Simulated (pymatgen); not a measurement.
# Which form of InS?

InS is shown here in two structures: monoclinic P2₁/c with a = 3.855 Å, b = 10.767 Å, c = 5.416 Å and β = 134.5°, and orthorhombic Pnnm with a = 4.443 Å, b = 10.642 Å and c = 3.940 Å. Both X-ray powder patterns were calculated from the crystal structure from 0° to 55° for Co Kα radiation (1.7903 Å) (kinematic theory, neutral, spherical atoms, B factors of 1.4 to 1.6 Å²). Lines under 0.5 % of the strongest are left out.

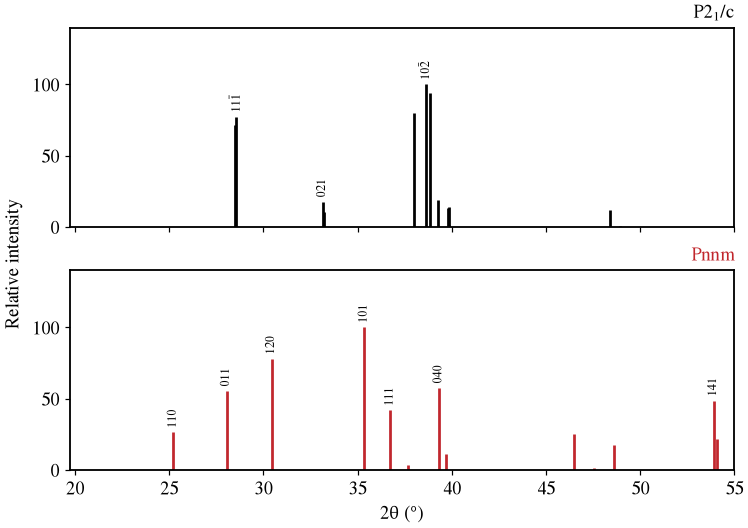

A line at 38.61° (100 %) points to P2₁/c: Pnnm has none within 0.6° of it. A line at 35.35° (100 %) points to Pnnm: P2₁/c has none within 0.6° of it. The P2₁/c form takes 20.0 Å³ an atom, the Pnnm form 23.3 Å³. The simulation doesn't tell which of the two is stable.

Run times and hardware (pymatgen, X-ray powder pattern, InS): 2 runs, 1.5 to 1.6 s each, on 1 thread of Arm Neoverse V1, shared host.
